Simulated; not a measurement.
# Fe_Al in AlN (F-43m), charge +1

One charge state (+1) of a substitutional impurity in AlN (F-43m), run in a cell of 54 host atoms with 1 Al taken out and 1 Fe put in.

Calculated with an electronic-structure code; plane-wave PAW DFT, r2SCAN; relaxation and single points of a defect supercell at fixed charge in a uniform background.

## 1. The structure

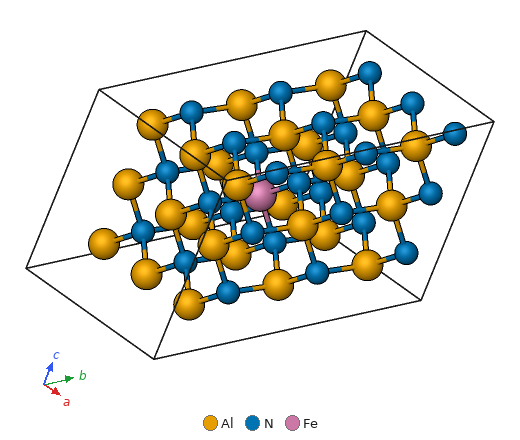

The cell as given, slightly off an axis (aluminium orange, nitrogen blue, iron pink).

The cell holds 54 atoms: 26 Al, 27 N and 1 Fe. Its edges and angles: a = 9.269 Å, b = 9.269 Å, c = 9.269 Å, α = 60.0°, β = 60.0°, γ = 60.0°. It derives from AlN (space group F-43m). Nearest the centre at fractional (0.333, 0.667, 0.667): Fe35 at 0.00 Å, N34 at 1.89 Å, N30 at 1.89 Å, N18 at 1.89 Å, N36 at 1.89 Å, Al23 at 3.09 Å, Al31 at 3.09 Å, Al5 at 3.09 Å. The cell carries charge +1.

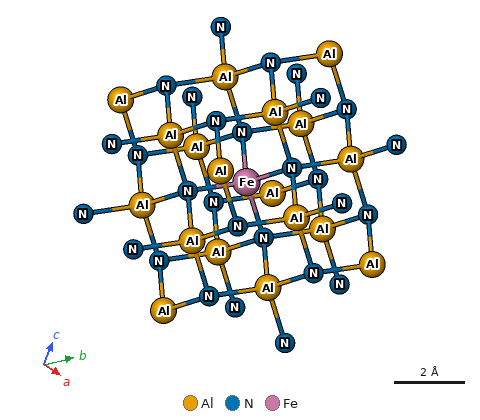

The atoms within 5 Å of the centre.

Coordinates:

```xyz
54
Lattice="0.0000 6.5542 6.5542 6.5542 0.0000 6.5542 6.5542 6.5542 0.0000" Properties=species:S:1:pos:R:3 pbc="T T T"
Al    0.0000    0.0000    0.0000
N     1.0924    1.0924    1.0924
Al    2.1847    2.1847    0.0000
N     3.2771    3.2771    1.0924
Al    4.3695    4.3695    0.0000
N     5.4618    5.4618    1.0924
Al    2.1847    0.0000    2.1847
N     3.2771    1.0924    3.2771
Al    4.3695    2.1847    2.1847
N     5.4618    3.2771    3.2771
Al    6.5542    4.3695    2.1847
N     7.6466    5.4618    3.2771
Al    4.3695    0.0000    4.3695
N     5.4618    1.0924    5.4618
Al    6.5542    2.1847    4.3695
N     7.6466    3.2771    5.4618
Al    8.7389    4.3695    4.3695
N     9.8313    5.4618    5.4618
Al    0.0000    2.1847    2.1847
N     1.0924    3.2771    3.2771
Al    2.1847    4.3695    2.1847
N     3.2771    5.4618    3.2771
Al    4.3695    6.5542    2.1847
N     5.4618    7.6466    3.2771
Al    2.1847    2.1847    4.3695
N     3.2771    3.2771    5.4618
Al    4.3695    4.3695    4.3695
N     5.4618    5.4618    5.4618
Al    6.5542    6.5542    4.3695
N     7.6466    7.6466    5.4618
Al    4.3695    2.1847    6.5542
N     5.4618    3.2771    7.6466
Al    6.5542    4.3695    6.5542
N     7.6466    5.4618    7.6466
Fe    8.7389    6.5542    6.5542
N     9.8313    7.6466    7.6466
Al    0.0000    4.3695    4.3695
N     1.0924    5.4618    5.4618
Al    2.1847    6.5542    4.3695
N     3.2771    7.6466    5.4618
Al    4.3695    8.7389    4.3695
N     5.4618    9.8313    5.4618
Al    2.1847    4.3695    6.5542
N     3.2771    5.4618    7.6466
Al    4.3695    6.5542    6.5542
N     5.4618    7.6466    7.6466
Al    6.5542    8.7389    6.5542
N     7.6466    9.8313    7.6466
Al    4.3695    4.3695    8.7389
N     5.4618    5.4618    9.8313
Al    6.5542    6.5542    8.7389
N     7.6466    7.6466    9.8313
Al    8.7389    8.7389    8.7389
N     9.8313    9.8313    9.8313
```

Screening for the image-charge correction: ε∞ = 4.64, ε0 = 8.51, computed on the host (DFPT, PBEsol, on the r2SCAN cell), and a cell off the functional's own equilibrium shifts the ionic part.

The cell's shortest repeat is 9.3 Å.

The run is spin-polarised, with the moment locked to 2 μB.

## 2. Geometry, r2SCAN

Random displacements of about 0.05 Å break the site symmetry at the start, so that the relaxation can reach a distorted minimum if there is one. Forces are taken at one point at (¼, ¼, ¼). The cell holds 1 electron fewer than the neutral one, with a uniform background that keeps it neutral on the whole. The moment is locked at 2 μB to get this spin state; other moments, where tried, are runs of their own.

qp1_M2.relax/input.yaml reads:

```yaml
crystal:
  lattice:
    - [0.0, 6.55418986, 6.55418986]
    - [6.55418986, 0.0, 6.55418986]
    - [6.55418986, 6.55418986, 0.0]
  atoms:
    - { symbol: Al, position: [0.0, 0.0, 0.0] }
    - { symbol: "N", position: [0.08333333, 0.08333333, 0.08333333] }
    - { symbol: Al, position: [0.0, 0.0, 0.33333333] }
    - { symbol: "N", position: [0.08333333, 0.08333333, 0.41666667] }
    - { symbol: Al, position: [0.0, 0.0, 0.66666667] }
    - { symbol: "N", position: [0.08333333, 0.08333333, 0.75] }
    - { symbol: Al, position: [0.0, 0.33333333, 0.0] }
    - { symbol: "N", position: [0.08333333, 0.41666667, 0.08333333] }
    - { symbol: Al, position: [0.0, 0.33333333, 0.33333333] }
    - { symbol: "N", position: [0.08333333, 0.41666667, 0.41666667] }
    - { symbol: Al, position: [0.0, 0.33333333, 0.66666667] }
    - { symbol: "N", position: [0.08333333, 0.41666667, 0.75] }
    - { symbol: Al, position: [0.0, 0.66666667, 0.0] }
    - { symbol: "N", position: [0.08333333, 0.75, 0.08333333] }
    - { symbol: Al, position: [0.0, 0.66666667, 0.33333333] }
    - { symbol: "N", position: [0.08333333, 0.75, 0.41666667] }
    - { symbol: Al, position: [0.0, 0.66666667, 0.66666667] }
    - { symbol: "N", position: [0.08333333, 0.75, 0.75] }
    - { symbol: Al, position: [0.33333333, 0.0, 0.0] }
    - { symbol: "N", position: [0.41666667, 0.08333333, 0.08333333] }
    - { symbol: Al, position: [0.33333333, 0.0, 0.33333333] }
    - { symbol: "N", position: [0.41666667, 0.08333333, 0.41666667] }
    - { symbol: Al, position: [0.33333333, 0.0, 0.66666667] }
    - { symbol: "N", position: [0.41666667, 0.08333333, 0.75] }
    - { symbol: Al, position: [0.33333333, 0.33333333, 0.0] }
    - { symbol: "N", position: [0.41666667, 0.41666667, 0.08333333] }
    - { symbol: Al, position: [0.33333333, 0.33333333, 0.33333333] }
    - { symbol: "N", position: [0.41666667, 0.41666667, 0.41666667] }
    - { symbol: Al, position: [0.33333333, 0.33333333, 0.66666667] }
    - { symbol: "N", position: [0.41666667, 0.41666667, 0.75] }
    - { symbol: Al, position: [0.33333333, 0.66666667, 0.0] }
    - { symbol: "N", position: [0.41666667, 0.75, 0.08333333] }
    - { symbol: Al, position: [0.33333333, 0.66666667, 0.33333333] }
    - { symbol: "N", position: [0.41666667, 0.75, 0.41666667] }
    - { symbol: Fe, position: [0.33333333, 0.66666667, 0.66666667], spin: 2.0 }
    - { symbol: "N", position: [0.41666667, 0.75, 0.75] }
    - { symbol: Al, position: [0.66666667, 0.0, 0.0] }
    - { symbol: "N", position: [0.75, 0.08333333, 0.08333333] }
    - { symbol: Al, position: [0.66666667, 0.0, 0.33333333] }
    - { symbol: "N", position: [0.75, 0.08333333, 0.41666667] }
    - { symbol: Al, position: [0.66666667, 0.0, 0.66666667] }
    - { symbol: "N", position: [0.75, 0.08333333, 0.75] }
    - { symbol: Al, position: [0.66666667, 0.33333333, 0.0] }
    - { symbol: "N", position: [0.75, 0.41666667, 0.08333333] }
    - { symbol: Al, position: [0.66666667, 0.33333333, 0.33333333] }
    - { symbol: "N", position: [0.75, 0.41666667, 0.41666667] }
    - { symbol: Al, position: [0.66666667, 0.33333333, 0.66666667] }
    - { symbol: "N", position: [0.75, 0.41666667, 0.75] }
    - { symbol: Al, position: [0.66666667, 0.66666667, 0.0] }
    - { symbol: "N", position: [0.75, 0.75, 0.08333333] }
    - { symbol: Al, position: [0.66666667, 0.66666667, 0.33333333] }
    - { symbol: "N", position: [0.75, 0.75, 0.41666667] }
    - { symbol: Al, position: [0.66666667, 0.66666667, 0.66666667] }
    - { symbol: "N", position: [0.75, 0.75, 0.75] }
  host:
    repeats: [3, 3, 3]
    atoms:
      - { symbol: Al, position: [0.0, 0.0, 0.0] }
      - { symbol: "N", position: [0.25, 0.25, 0.25] }
total_charge: 1
basis:
  ecutwfc: 500
  xc_grid: 2
hamiltonian:
  xc: r2scan
  pseudopotentials: { kind: paw, paw: { folder: soft_1 } }
kpoints:
  mp_grid: { grid: [1, 1, 1], shift: [0.25, 0.25, 0.25] }
magnetization:
  spin_polarized: true
  initial_magnetization: 2
  spin_locking: { lock_magnetization: hard }
scf:
  occupations: { method: fixed }
  max_iter: 100
output:
  forces: true
  charged_corrections:
    epsilon: 4.64
    static_epsilon: 8.51
    defect_position: [0.333333, 0.666667, 0.666667]
relax:
  f_tol: 0.02
  max_steps: 80
  random_displacement: { amplitude: 0.05, seed: 7963 }
checkpoint:
  write: "../qp1_M2.relax.run"
  compress: false
  write_wavefunctions: true
  write_every: 100000
```

The run is started by

```bash
> dft run input.yaml --threads 4 --pin off --max-ram 7536MiB --backend cpu --events-out ev --progress --plain --runs-dir out
```

Numbers of over 12 decimals in the logs are rounded to 6 here.

Log:

```text
[... repeated set-up lines and file paths are left out, and long positions are rounded to six places ...]
Warning: This run holds its total moment fixed (magnetization.spin_locking.lock_magnetization: hard) and mixes its density by anderson or broyden (scf.mixing.algorithm, typed or taken by auto). [...]
Engine: dft, aarch64-unknown-linux-gnu
Pseudopotentials: kind: paw
Pseudopotential: Al, paw, valence charge 3, recommended cutoff 500 eV (meta_gga), soft_1/Al.paw
Pseudopotential: N, paw, valence charge 5, recommended cutoff 500 eV (meta_gga), soft_1/N.paw
Pseudopotential: Fe, paw, valence charge 16, recommended cutoff 500 eV (meta_gga), soft_1/Fe.paw
Functional definition: r2SCAN
  parameter k0 = 0.174
  parameter k1 = 0.065
  parameter a1 = 4.9479
  exchange = r2scan_x(k0 = k0, k1 = k1, a1 = a1)
  correlation = r2scan_c
Crystal: 54 atoms, lattice volume = 563.102 Å³
Basis set: ecut = 500 eV, 14331 PW (Γ), exchange–correlation on 144×144×144 points (8 copies of the dense FFT grid, shifted against one another)
Bands: 169, of which v1, the nominal top of the filled ones, is band 114 counted from 1 (113 counted from 0)
Symmetry: 1 space group operations
k-points: 1
Non-local potential: Al, projectors of the file, l = 0: 2, l = 1: 2, l = 2: 1
Non-local potential: N, projectors of the file, l = 0: 2, l = 1: 2, l = 2: 1
Non-local potential: Fe, projectors of the file, l = 0: 3, l = 1: 2, l = 2: 3, l = 3: 1
PAW form: soft (Blöchl's): semilocal exchange-correlation on the pseudo side does not see the compensation charge
PAW frozen core: Al, regenerated for the run's functional (the file was generated under x = pbe(κ = 0.804, μ = 0.219515), c = pbe(β = 0.066725))
PAW frozen core: N, regenerated for the run's functional (the file was generated under x = pbe(κ = 0.804, μ = 0.219515), c = pbe(β = 0.066725))
PAW frozen core: Fe, regenerated for the run's functional (the file was generated under x = pbe(κ = 0.804, μ = 0.219515), c = pbe(β = 0.066725))
PAW one-centre angular grid: Al, 302 points (default); XC on 160 Gauss nodes
PAW one-centre angular grid: N, 302 points (default); XC on 160 Gauss nodes
PAW one-centre angular grid: Fe, 590 points (default); XC on 160 Gauss nodes
Initial density: superposition of atomic densities (chi_scale 0.1, normalization cell, long waves kept (reshape's long-wave potential 0.23 eV rms))
Starting moments: Σ|m| = 2 μB on 1 of 54 sites
Initial wavefunctions: pseudopotential atomic-orbital guess
Functional: x = r2scan, c = r2scan; τ floored in thin density (d = 2e-4 eV/Å³)
SCF iter   1: F=—  HF=-29047.831954 eV  |F-HF|=—  |Δ(HF+E_count)|=         —  Δρ=9.76e-2 (↑7.75e-2 ↓9.76e-2)  dr2=2.11e2  dr2_τ=3.46e0  dr2_m=1.72e0  M=2.000 μB ∫|m|=2.390 μB  β_m=1.20  ethr=3.10e-3  ⟨swp⟩=4.0  Hψ=1078  notcnv=0  defer=104
preconditioner: auto → Resta (q_TF=auto, 2.347 Å⁻¹)  ε∞=3.5  [insulator: Δε(μ)=0.067 eV  Ē_g=14.711 eV  n_scr=112 (ndim 8)  ℏωp=23.2 eV  f_vac=0.000  ε∞_Penn≈3.5]
spin=Collinear: Resta preconditioning applied to the charge; magnetization (m = ρ↑ − ρ↓) channel mixes plain (no charge-response kernel on spin).
SCF iter   2: F=—  HF=-29024.192329 eV  |F-HF|=—  |Δ(HF+E_count)|=    2.36e1  Δρ=7.88e-2 (↑5.53e-2 ↓7.88e-2)  dr2=1.08e2  dr2_τ=6.50e-1  dr2_m=1.58e0  M=2.000 μB ∫|m|=2.513 μB  β_m=1.20  ethr=3.10e-3  ⟨swp⟩=4.5  Hψ=622  notcnv=0  defer=102  κ⁻¹=1.0e0(r=1)
SCF iter   3: F=—  HF=-29013.776277 eV  |F-HF|=—  |Δ(HF+E_count)|=    1.04e1  Δρ=2.96e-2 (↑2.96e-2 ↓2.94e-2)  dr2=2.12e1  dr2_τ=1.69e-1  dr2_m=2.75e-1  M=2.000 μB ∫|m|=2.490 μB  β_m=1.20  ethr=3.10e-3  ⟨swp⟩=3.5  Hψ=598  notcnv=0  defer=105  κ⁻¹=4.2e-2(r=2)
SCF iter   4: F=—  HF=-29011.782884 eV  |F-HF|=—  |Δ(HF+E_count)|=    1.99e0  Δρ=2.08e-2 (↑1.65e-2 ↓2.08e-2)  dr2=4.51e0  dr2_τ=5.22e-2  dr2_m=3.14e-1  M=2.000 μB ∫|m|=2.669 μB  β_m=1.20  ethr=3.10e-3  ⟨swp⟩=2.0  Hψ=588  notcnv=0  defer=104  κ⁻¹=6.6e-3(r=3)
SCF iter   5: F=—  HF=-29012.894504 eV  |F-HF|=—  |Δ(HF+E_count)|=    1.11e0  Δρ=1.18e-2 (↑1.12e-2 ↓1.18e-2)  dr2=1.52e0  dr2_τ=2.07e-2  dr2_m=1.94e-2  M=2.000 μB ∫|m|=2.541 μB  β_m=1.20  ethr=1.98e-3  ⟨swp⟩=2.0  Hψ=588  notcnv=0  defer=104  κ⁻¹=1.4e-3(r=4)
SCF iter   6: F=—  HF=-29013.086916 eV  |F-HF|=—  |Δ(HF+E_count)|=   1.92e-1  Δρ=5.09e-3 (↑4.36e-3 ↓5.09e-3)  dr2=2.64e-1  dr2_τ=4.66e-3  dr2_m=8.57e-3  M=2.000 μB ∫|m|=2.521 μB  β_m=1.20  ethr=6.66e-4  ⟨swp⟩=2.0  Hψ=460  notcnv=0  defer=104  κ⁻¹=5.6e-4(r=5)
SCF iter   7: F=—  HF=-29013.135891 eV  |F-HF|=—  |Δ(HF+E_count)|=   4.90e-2  Δρ=1.89e-3 (↑1.57e-3 ↓1.89e-3)  dr2=4.02e-2  dr2_τ=5.63e-4  dr2_m=8.63e-4  M=2.000 μB ∫|m|=2.530 μB  β_m=1.20  ethr=1.16e-4  ⟨swp⟩=2.0  Hψ=244  notcnv=0  defer=106  κ⁻¹=5.2e-5(r=6)
SCF iter   8: F=—  HF=-29013.144880 eV  |F-HF|=—  |Δ(HF+E_count)|=   8.99e-3  Δρ=1.07e-3 (↑9.09e-4 ↓1.07e-3)  dr2=9.92e-3  dr2_τ=1.85e-4  dr2_m=1.88e-4  M=2.000 μB ∫|m|=2.543 μB  β_m=1.20  ethr=1.76e-5  ⟨swp⟩=3.0  Hψ=472  notcnv=0  defer=106  κ⁻¹=9.5e-6(r=7)
SCF iter   9: F=—  HF=-29013.150220 eV  |F-HF|=—  |Δ(HF+E_count)|=   5.34e-3  Δρ=5.48e-4 (↑4.07e-4 ↓5.48e-4)  dr2=1.71e-3  dr2_τ=3.28e-5  dr2_m=1.12e-4  M=2.000 μB ∫|m|=2.558 μB  β_m=1.20  ethr=4.35e-6  ⟨swp⟩=2.5  Hψ=519  notcnv=0  defer=106  κ⁻¹=8.5e-7(r=8)
[...]
relax step   8: F+E_penalty+E_count = -29014.69360749 eV  Δ(F+E_penalty+E_count) = -1.371e-6 eV  max|allowed force component| = 1.824e-2 eV/Å  Δτ_max = 0.0000 Å  (5 SCF iters, accepted)
NSCF: frozen V_eff on 1 k-points
the band table was solved once a step of the walk had ended and its energy, with any forces and stress, was formed, with the checks that follow a solve (1906 applications of the Hamiltonian). They found nothing against the state; [...]
iter 1 solved again at ethr=1.63e-11 eV; its pass at ethr=3.10e-3 eV (dr2=3.73e-8 eV) is discarded
SCF iter   1: F=—  HF=-29014.693607 eV  |F-HF|=—  |Δ(HF+E_count)|=         —  Δρ=2.60e-6 (↑2.16e-6 ↓2.60e-6)  dr2=3.71e-8  dr2_τ=8.52e-10  dr2_m=1.28e-9  M=2.000 μB ∫|m|=2.629 μB  β_m=1.20  ethr=1.63e-11  ⟨swp⟩=1.0  Hψ=944  notcnv=0
SCF iter   2: F=-29014.693608 eV  HF=-29014.693607 eV  |F-HF|=5.71e-8  |Δ(HF+E_count)|=   3.11e-8  Δρ=2.12e-6 (↑1.74e-6 ↓2.12e-6)  dr2=2.39e-8  dr2_τ=4.75e-10  dr2_m=9.94e-10  M=2.000 μB ∫|m|=2.629 μB  ethr=1.63e-11  ⟨swp⟩=3.0  Hψ=802  notcnv=0
SCF 9 converged in 2 iterations: F = -29014.693608 eV  dr2 = 2.39e-8
NSCF: frozen V_eff on 1 k-points
the band table was solved once a step of the walk had ended and its energy, with any forces and stress, was formed, with the checks that follow a solve (1324 applications of the Hamiltonian). They found nothing against the state; [...]
SCF converged after 2 iterations
Stability not checked: this state was not tested for a lower state beside it, because the mixer in use, unlike msr1, does not test its closes by its own steps (another_mixer; see scf.mixing.algorithm and scf.lower_state_search)
Magnetization: 2.0000 μB (115.0000 up, 113.0000 down)
Absolute magnetization: 2.6679 μB (∫|ρ↑−ρ↓|, with the PAW one-centre terms)
Spin contamination: 0.3769 ħ² per cell (⟨S²⟩ above its minimum at these occupations)
Per-site moments (μB) at R_I (Å): [(-6.020637225442171e-6, 0.778973), (-2.247904574748649e-5, 0.777220), (4.1343948007378884e-5, 0.778052), [... 51 left out ...]
Free energy (F): -29014.693608 eV
Harris-Foulkes:  -29014.693607 eV  (|F-HF|=5.71e-8)
Internal energy: -29014.693608 eV  (E = F + TS)
E sigma→0 (E₀):  -29014.693608 eV
Fermi energy:    7.991851 (↑ 7.913717, ↓ 7.991851) eV
--- Per-component energies (eV) ---
  E_band       = -84.645154
  E_kinetic    = 4545.667475
  E_local      = -9864.177846  (includes V_loc(G=0)·N_el)
  E_nonlocal   = 1454.940008
  E_hartree    = 3943.715945
  E_xc         = -2655.898343
  E_vxc        = -3287.002940  (∫ρ·V_xc dr)
  E_paw        = -17248.714237  (= ΣΔE_a)
  E_vpaw       = -999.899701  (= ΣTr[D̂ρ^β])
  E_aug_tail   = -0.001271  (compensation charges beyond the density's cutoff)
  E_vtau       = 178.399509  (kinetic-family band-sum trace: ∫τ·v_τ [+ j·A + Jᵃ·Aᵃ] dr)
  E_ewald      = -9187.574804
  E_core_change = -2.650534  (= ΣΔE_core)
  E_smearing   = -0.000000  (= −TS)
  E_closure    = 0.000000  (closes the sum)
  E_deformation_potential = 17.331051  (in the stress; not in F)
  Σ components = -29014.693608   (vs F -29014.693608, Δ=0.00e0)
--- Forces (eV/Å), atoms counted from 1 ---
  atom   1  Al    -0.00096946    -0.00334270    -0.00507593
  atom   2  N     -0.00182101     0.00324362    -0.00099728
  [... 2 atoms left out ...]
  atom   5  Al    -0.00216800    -0.00032538    -0.00197148
  [... 7 atoms left out ...]
  atom  13  Al    -0.00226907     0.00298507     0.00263912
  [... 4 atoms left out ...]
  atom  18  N      0.00898362     0.00661155     0.00658940
  [... 4 atoms left out ...]
  atom  23  Al    -0.00753905    -0.00356299    -0.00940018
  [... 6 atoms left out ...]
  atom  30  N     -0.00176618    -0.00121455    -0.00012904
  atom  31  Al    -0.01707844    -0.00933438     0.00094434
  [... 2 atoms left out ...]
  atom  34  N     -0.00355924    -0.00673977    -0.00538799
  atom  35  Fe     0.00370821     0.00706501     0.00007053
  atom  36  N      0.01813510     0.00289396    -0.00878809
  [... 16 atoms left out ...]
  atom  53  Al    -0.00416888    -0.00621306    -0.00316416
  [... 1 atom left out ...]
  max |Σ_I F_I| component: 1.27e-2 eV/Å
--- Charged-cell corrections in eV (Makov–Payne, q = +1.000 e, ε = 8.510) ---
  F (periodic)     = -29014.693608  (uncorrected; the corrections below are reported, never added to it)
  E_corr1          = +0.295917  (monopole, q²α_M/2εL)
  F Makov-Payne    = -29014.397691  (F + E_corr1; no measured alignment; for a localised charge, not one spread in a band: unchecked)
  no potential alignment in this run, which stands beside a crystal: run the host's input off dft write-host-input, and read the two finished runs by dft place-levels (neither reads a slab, a wire or a sheet, whose cell leaves a vacuum)
--- Band table (eV) ---
  k-point 0 ↑: bands = ["-84.3283", "-49.9110", "-48.6033", "-48.5699", [... 161 left out ...] "18.0530", "18.1027", "18.1130", "18.3507"]
  k-point 0 ↓: bands = ["-81.6490", "-46.5867", "-46.5793", "-46.0220", [... 161 left out ...] "18.1017", "18.1254", "18.1471", "18.4114"]
--- Relaxed structure (8 steps of the walk, 8 accepted, 0 SCFs on fresh bases) ---
  F+E_penalty+E_count = -29014.69360749 eV   max|allowed force component| = 1.824e-2 eV/Å
  atoms:
    - { symbol: Al, position: [-0.000439, 0.001267, -0.000303] }
    - { symbol: N, position: [0.083318, 0.084429, 0.082958] }
    [... 2 atoms left out ...]
    - { symbol: Al, position: [0.000207, 0.004302, 0.664223] }
    [... 7 atoms left out ...]
    - { symbol: Al, position: [0.000534, 0.665321, 0.003476] }
    [... 4 atoms left out ...]
    - { symbol: N, position: [0.086227, 0.747704, 0.746985] }
    [... 4 atoms left out ...]
    - { symbol: Al, position: [0.332435, 0.003110, 0.665703] }
    [... 6 atoms left out ...]
    - { symbol: N, position: [0.413327, 0.420832, 0.747165] }
    - { symbol: Al, position: [0.333116, 0.667551, 0.000583] }
    [... 2 atoms left out ...]
    - { symbol: N, position: [0.414478, 0.749057, 0.420553] }
    - { symbol: Fe, position: [0.332528, 0.667162, 0.664980] }
    - { symbol: N, position: [0.418510, 0.752640, 0.748834] }
    [... 16 atoms left out ...]
    - { symbol: Al, position: [0.668772, 0.666742, 0.665715] }
    [... 1 atom left out ...]
```

It took 2.9 min on 4 threads of Arm Neoverse V2, shared host; peak memory 1.8 GiB.

The steps of the relaxation:

| step | energy less that of the first step (eV) | largest force component (eV/Å) |
| --- | --- | --- |
| 1 | 0.0000 | 2.0359 |
| 2 | -1.0251 | 1.1763 |
| 3 | -1.1231 | 1.4322 |
| 4 | -1.5021 | 0.2735 |
| 5 | -1.5143 | 0.1552 |
| 6 | -1.5171 | 0.0691 |
| 7 | -1.5179 | 0.0177 |
| 8 | -1.5179 | 0.0182 |

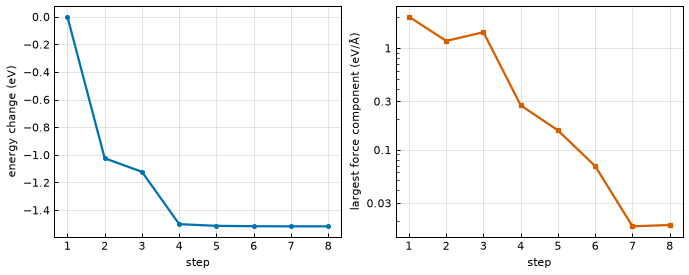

Energy and largest force along the relaxation.

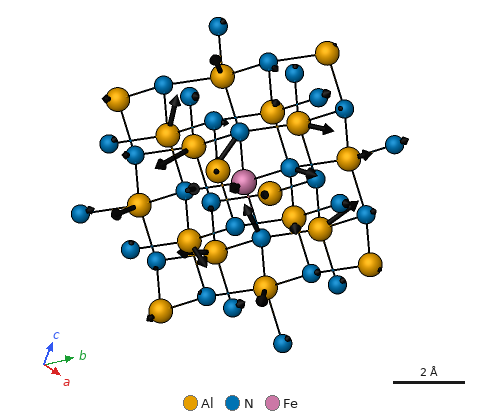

Displacements in the relaxation from the typed sites near the centre, exaggerated, the mean shift taken out; the longest in the cell stands for 0.05 Å.

The atoms that moved most (Å, from the sites as typed, ahead of the random displacement, the mean shift of all atoms taken out):

| atom | dx | dy | dz | length |
| --- | --- | --- | --- | --- |
| Al17 | -0.035 | -0.023 | -0.023 | 0.048 |
| Al29 | -0.022 | -0.034 | -0.022 | 0.046 |
| Al21 | 0.037 | -0.014 | 0.012 | 0.041 |
| Al33 | -0.018 | -0.019 | -0.031 | 0.040 |
| Al51 | -0.013 | 0.037 | 0.011 | 0.040 |
| N18 | -0.037 | 0.004 | -0.001 | 0.038 |
| N30 | 0.006 | -0.036 | 0.001 | 0.036 |
| Al25 | 0.032 | 0.012 | -0.010 | 0.035 |

The largest force component ends at 0.0182 eV/Å, within the tolerance of 0.02 eV/Å. The energy fell by 1.52 eV, counted from the randomly displaced start.

Neighbours of Fe35 at the end:

| atom | distance (Å) |
| --- | --- |
| N34 | 1.850 |
| N18 | 1.864 |
| N30 | 1.864 |
| N36 | 1.932 |
| Al33 | 3.100 |
| Al5 | 3.103 |
| Al51 | 3.104 |
| Al47 | 3.105 |
| Al21 | 3.105 |
| Al13 | 3.108 |
| Al25 | 3.108 |
| Al29 | 3.109 |
| Al17 | 3.109 |
| Al31 | 3.115 |
| Al23 | 3.117 |
| Al53 | 3.118 |

[end of part 1 of 2]

[Logs are printed without paths, hosts, clocks, repeated set-up lines and the standing remarks that a program may print on its own settings, such as how far it seeks lower states.]

[Hosts, paths, dates, database ids (printed as entryN), source tags and the programs' standing remarks are cut or masked in the printed files.]

[A defect's name tells the site on which it was built; relaxed atoms can leave that site.]

[For some hosts the program warned that the k-mesh of the response run may be too coarse for force constants and the static dielectric constant; such warnings are not shown here.]
